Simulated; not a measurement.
# Relaxation around a Li interstitial in Li₃VO₄

A Li interstitial in Li₃VO₄, a crystal with space group Pmn2₁: charge state −1, in a supercell of 65 atoms whose total spin moment was set to 2 μB. The atoms were relaxed with PBEsol.

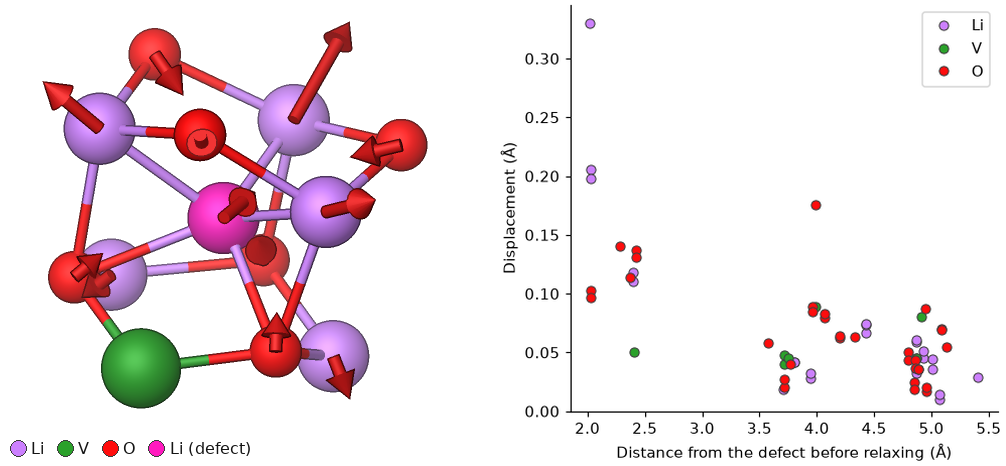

Left: the surroundings of the defect before relaxing, with arrows 5 times as long as the displacements. Right: how far each other atom moves.

The nearest neighbours of the Li atom are three Li and two O. Their distance from it grows from 2.03 to 2.17 Å on average. They don't all do so alike: afterwards they lie between 2.03 and 2.30 Å away. Four O from farther out come as near as that, 2.01–2.37 Å away. Li itself leaves the site's centre by 0.18 Å. The largest displacement of another atom is 0.33 Å; beyond 4.8 Å, half the shortest distance between a defect and its periodic image, no atom moves by more than 0.09 Å.

The run (relaxation of atoms, PBEsol, spin-polarised, Li25V8O32, 65 atoms, charge -1, k-mesh 1×1×1, cutoff 420 eV) took 8.4 min on 4 threads of Arm Neoverse V1, shared host.
